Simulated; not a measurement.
## Si: single-point calculation

System: Si (P1, 8 atoms in the cell).
Method: DFT PBE, scalar-relativistic, plane waves, PAW, PAW set soft_1, no spin polarisation.

The structure derives from a Materials Project entry. Figures and captions count atoms from 1; the log counts them from 0 in places.

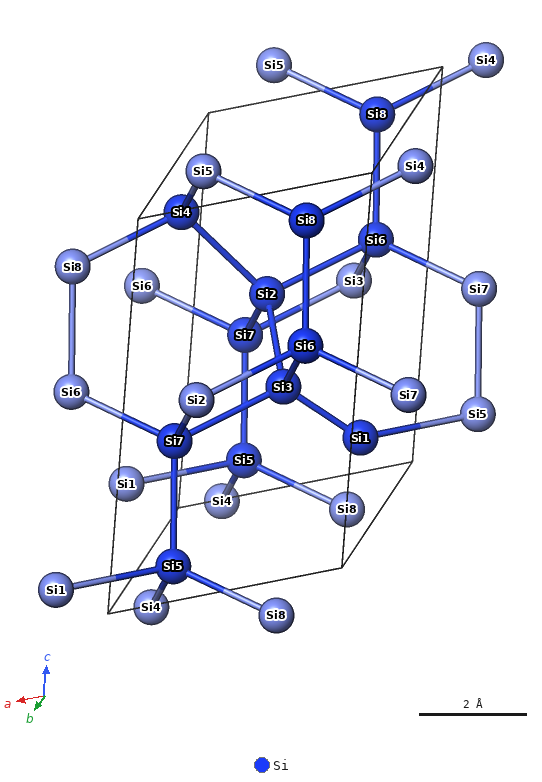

Figure 1. The structure as given in the input (ball-and-stick view of the cell of the calculation, seen at an oblique angle; neighbours outside the cell are drawn fainter; atoms are numbered from 1 in the order of the input). An atom can appear more than once, as a periodic image.

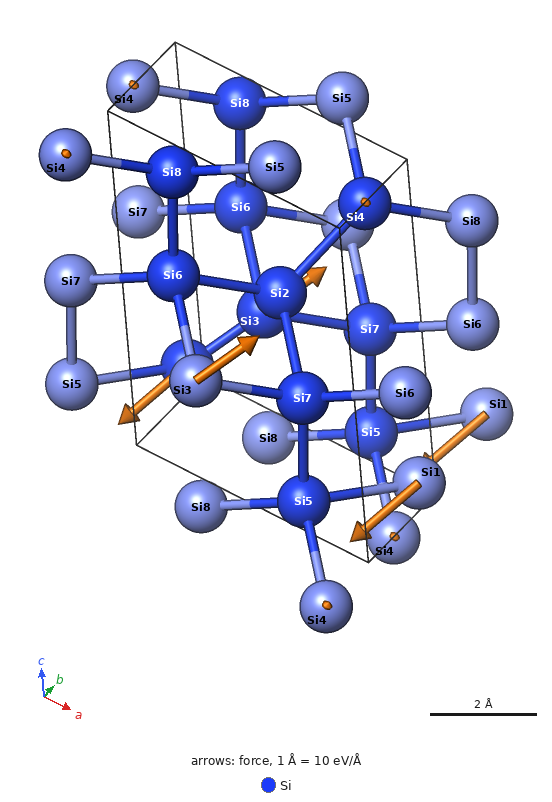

Figure 2. Forces on the atoms as orange arrows (ball-and-stick view of the cell of the calculation, seen slightly off an axis; neighbours outside the cell are drawn fainter; atoms are numbered from 1 in the order of the input); the smallest are left out. The largest act on Si1 (17.60 eV/Å); Si3 (15.11 eV/Å). The geometry is not a stationary point of this energy.

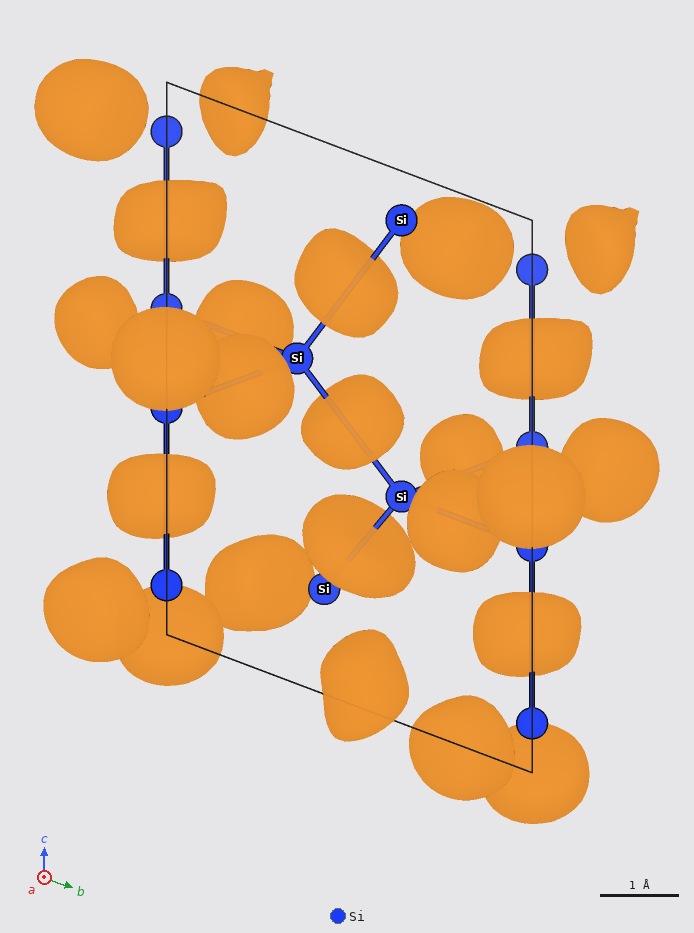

Figure 3. Isosurface of the electron localisation function at 0.8 (orange), seen along the a axis. Only the valence region is drawn (cores and ρ < 0.01 e/Å³ removed). Sticks mark near contacts. The outline is the cell set on symmetry axes. Profiles from the grid: Si–Si (1.78 Å): the ELF peaks at about 0.95 between the atoms (a shared electron pair). The fields are those of the smooth PAW valence density.

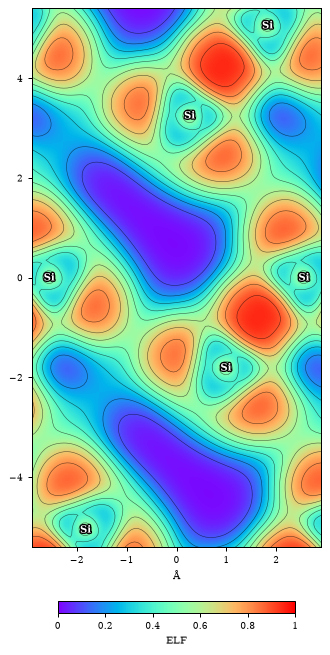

Figure 4. Electron localisation function on the (001) plane of the conventional cell. Atoms in the plane: Si.

These pictures come from the run below.

**Input file**
```yaml
crystal:
  lattice:
    - [3.3455832253, -3.3455832253, 1.9304179686]
    - [3.3455832253, 3.3455832253, -1.9304179686]
    - [-3.3455832253, 3.3455832253, 5.7912539057]
  atoms:
    - { symbol: Si, position: [0.1164214755, 0.431199148, 0.1903996083] }
    - { symbol: Si, position: [0.5893052538, 0.3572210152, 0.5893052538] }
    - { symbol: Si, position: [0.4106947462, 0.6427789848, 0.4106947462] }
    - { symbol: Si, position: [0.9106947462, 0.6427789848, 0.9106947462] }
    - { symbol: Si, position: [0.7320842385, 0.0, 0.0893052538] }
    - { symbol: Si, position: [0.2320842386, 0.0, 0.5893052538] }
    - { symbol: Si, position: [0.7679157615, 0.0, 0.4106947462] }
    - { symbol: Si, position: [0.2679157614, 0.0, 0.9106947462] }
basis:
  ecutwfc: 420
kpoints:
  mp_grid: { grid: [8, 8, 8] }
hamiltonian:
  xc: pbe
  pseudopotentials: { kind: paw, paw: { folder: soft_1 } }
scf:
  occupations: { method: gaussian, width: 0.05 }
output:
  forces: true
  stress: true
  eigenvalues: true
  write_density: true
  write_potential: true
  elf: true
  volumetric_format: npy
```

Run as:
```bash
dft run input.yaml --threads 2 --pin off --max-ram 4096MiB --backend cpu --events-out ev --progress --plain --runs-dir out
```

**What the program printed**
```
Engine: dft, aarch64-unknown-linux-gnu
Pseudopotentials: kind: paw
Pseudopotential: Si, paw, valence charge 4, recommended cutoff 420 eV (normal), [file]
Functional definition: PBE
  parameter kappa = 0.804
  parameter beta = 0.06672455060314922
  exchange = pbe_x(kappa = kappa, mu = beta*pi^2/3)
  correlation = pbe_c(beta = beta)
Crystal: 8 atoms, lattice volume = 172.856 Å³
Basis set: ecut = 420 eV, 3357 PW (Γ), exchange–correlation on 72×72×100 points (8 copies of the dense FFT grid, shifted against one another)
Bands: 24, of which v1, the nominal top of the filled ones, is band 16 counted from 1 (15 counted from 0)
Symmetry: 1 space group operations
Space group: P1 (ITA 1), of the structure as read, at distance tolerance 5.6e-5 Å
k-points: 260 of 512 (time reversal used)
Non-local potential: Si, projectors of the file, l = 0: 2, l = 1: 2, l = 2: 1
PAW form: soft (Blöchl's): semilocal exchange-correlation on the pseudo side does not see the compensation charge
PAW one-centre angular grid: Si, 110 points (default); XC on 64 Gauss nodes
Initial density: superposition of atomic densities (chi_scale 0.1, normalization cell)
Initial wavefunctions: pseudopotential atomic-orbital guess
Functional: x = pbe(κ = 0.804, μ = 0.2195149727645171), c = pbe(β = 0.06672455060314922)
SCF iter   1: F=—  HF=-5082.709430 eV  |F-HF|=—  |Δ(HF+E_count)|=         —  Δρ=4.75e-2  dr2=4.43e0  ethr=3.10e-3  ⟨swp⟩=10.1  Hψ=46785  notcnv=0  defer=22
preconditioner: auto → Resta (q_TF=auto, 2.060 Å⁻¹)  ε∞=5.3  [insulator: Δε(μ)=0.076 eV  Ē_g=7.682 eV  σ=0.050 eV  W_gap=0.72  n_scr=28 (ndim 8)  ℏωp=16.0 eV  f_vac=0.000  D(μ)=0.16/eV (n_scr^D=0)  ε∞_Penn≈5.3]
SCF iter   2: F=—  HF=-5081.787703 eV  |F-HF|=—  |Δ(HF+E_count)|=   9.22e-1  Δρ=2.56e-2  dr2=1.19e0  ethr=3.10e-3  ⟨swp⟩=3.9  Hψ=15018  notcnv=0  defer=641
SCF iter   3: F=—  HF=-5081.500782 eV  |F-HF|=—  |Δ(HF+E_count)|=   2.87e-1  Δρ=4.24e-3  dr2=7.28e-2  ethr=3.10e-3  ⟨swp⟩=3.0  Hψ=11194  notcnv=0  defer=641
SCF iter   4: F=—  HF=-5081.498226 eV  |F-HF|=—  |Δ(HF+E_count)|=   2.56e-3  Δρ=1.47e-3  dr2=5.92e-3  ethr=2.27e-4  ⟨swp⟩=3.2  Hψ=9783  notcnv=0  defer=645
SCF iter   5: F=—  HF=-5081.503084 eV  |F-HF|=—  |Δ(HF+E_count)|=   4.86e-3  Δρ=4.15e-4  dr2=5.33e-4  ethr=1.85e-5  ⟨swp⟩=2.5  Hψ=8981  notcnv=0  defer=645
SCF iter   6: F=—  HF=-5081.503773 eV  |F-HF|=—  |Δ(HF+E_count)|=   6.89e-4  Δρ=9.28e-5  dr2=2.13e-5  ethr=1.66e-6  ⟨swp⟩=2.0  Hψ=9726  notcnv=0  defer=645
SCF iter   7: F=—  HF=-5081.503776 eV  |F-HF|=—  |Δ(HF+E_count)|=   3.68e-6  Δρ=1.76e-5  dr2=1.04e-6  ethr=6.65e-8  ⟨swp⟩=2.0  Hψ=10392  notcnv=0  defer=645
SCF iter   8: F=—  HF=-5081.503778 eV  |F-HF|=—  |Δ(HF+E_count)|=   1.37e-6  Δρ=5.86e-6  dr2=1.48e-7  ethr=3.13e-10  ⟨swp⟩=20.7  Hψ=61966  notcnv=0
SCF iter   9: F=-5081.503778 eV  HF=-5081.503778 eV  |F-HF|=4.08e-9  |Δ(HF+E_count)|=   1.23e-7  Δρ=1.58e-6  dr2=1.00e-8  ethr=3.13e-10  ⟨swp⟩=10.4  Hψ=41712  notcnv=0
SCF 1 converged in 9 iterations: F = -5081.503778 eV  dr2 = 1.00e-8
  greatest PAW one-centre occupation: 0.679 electrons in one spin orbital (limit 2), on the Si atom at site 0 (counted from 0), in its partial waves of l = 0
SCF converged after 9 iterations
Free energy (F): -5081.503778 eV
Harris-Foulkes:  -5081.503778 eV  (|F-HF|=4.08e-9)
Internal energy: -5081.503517 eV  (E = F + TS)
E sigma→0 (E₀):  -5081.503647 eV
Entropy (-TS):   -0.000261 eV (-0.033 meV/atom)
Fermi energy:    5.901714 eV
--- Per-component energies (eV) ---
  E_band       = 13.902319
  E_kinetic    = 324.492979
  E_local      = -272.471566  (includes V_loc(G=0)·N_el)
  E_nonlocal   = 185.605128
  E_hartree    = 84.538239
  E_xc         = -450.754174
  E_vxc        = -380.393421  (∫ρ·V_xc dr)
  E_paw        = -4092.344170  (= ΣΔE_a)
  E_vpaw       = -12.407165  (= ΣTr[D̂ρ^β])
  E_aug_tail   = 0.000310  (compensation charges beyond the density's cutoff)
  E_ewald      = -860.570263
  E_smearing   = -0.000261  (= −TS)
  E_closure    = -0.000000  (closes the sum)
  Σ components = -5081.503778   (vs F -5081.503778, Δ=0.00e0)
--- Forces (eV/Å), atoms counted from 1 ---
  atom   1  Si    -8.24298977    -5.62325942   -14.49433714
  atom   2  Si    -0.19405271    -0.05628218     0.26595822
  atom   3  Si     7.95501280     3.83322868    12.26366586
  atom   4  Si     0.01249899     0.25175238     1.36040262
  atom   5  Si     0.37181256     0.13493383     0.23233851
  atom   6  Si     0.02419362     0.45687566     0.26954748
  atom   7  Si    -0.03532124    -0.07537138    -0.25114917
  atom   8  Si     0.10884089     1.07812468     0.35356225
  max |Σ_I F_I| component: 1.14e-5 eV/Å
--- Stress (GPa, compression-positive) ---
        5.491141       3.029176      10.285550
        3.029176      -0.620155       4.342060
       10.285550       4.342060      13.170369
  P = ⅓ Tr σ = 6.0138 GPa (60.138 kbar)
--- Band table (eV; the first three rows and the last of 260) ---
  k-point 0: bands = ["-6.5506", "-4.0639", "-3.5883", "-2.3108", "-1.9063", "-0.3351", "-0.0410", "0.5682", "1.2396", "2.2737", "2.4766", "2.9871", "3.9152", "4.1572", "4.4446", "5.6416", "6.1672", "6.4257", "6.8982", "7.1203", "7.5117", "7.8732", "8.1722", "8.5203"]
  k-point 1: bands = ["-6.5179", "-4.3445", "-3.3855", "-2.2026", "-1.9323", "-0.2384", "-0.0807", "0.6288", "1.2665", "2.2816", "2.4814", "3.0396", "3.7427", "3.8923", "4.1773", "5.4180", "6.2837", "6.6166", "6.9280", "7.3129", "7.5382", "8.0666", "8.1705", "8.4293"]
  k-point 2: bands = ["-6.4273", "-4.7509", "-3.2034", "-2.0744", "-1.7908", "-0.2548", "0.0668", "0.7816", "1.3576", "2.2842", "2.4822", "3.1061", "3.3140", "3.3837", "3.7457", "5.0583", "6.3874", "6.7771", "6.9590", "7.3402", "7.6429", "8.2396", "8.6343", "8.8722"]
  k-point 259: bands = ["-5.2726", "-4.2701", "-4.1489", "-3.1041", "-2.3914", "-1.2801", "-1.0449", "0.5875", "1.4370", "1.8559", "2.7554", "3.5345", "4.0918", "4.8668", "5.6205", "5.8316", "5.9433", "6.6374", "8.0317", "8.3716", "8.4154", "8.7533", "9.0858", "9.1848"]
```

**Summary**

```tsv
quantity	value
outcome	converged
space group (tolerance 0.01 Å)	P1 (1)
electrons treated	32
free energy	−5081.5038 eV
Fermi energy	5.902 eV
gap on the k-point mesh	0.06 eV
pressure	6.01 GPa
largest force (length of the vector)	17.597 eV/Å
hardware	2 threads of Arm Neoverse N1, 98 GiB of memory available, shared host
wall time	2.7 min (CPU time 5.4 min)
peak memory	1 GiB
```
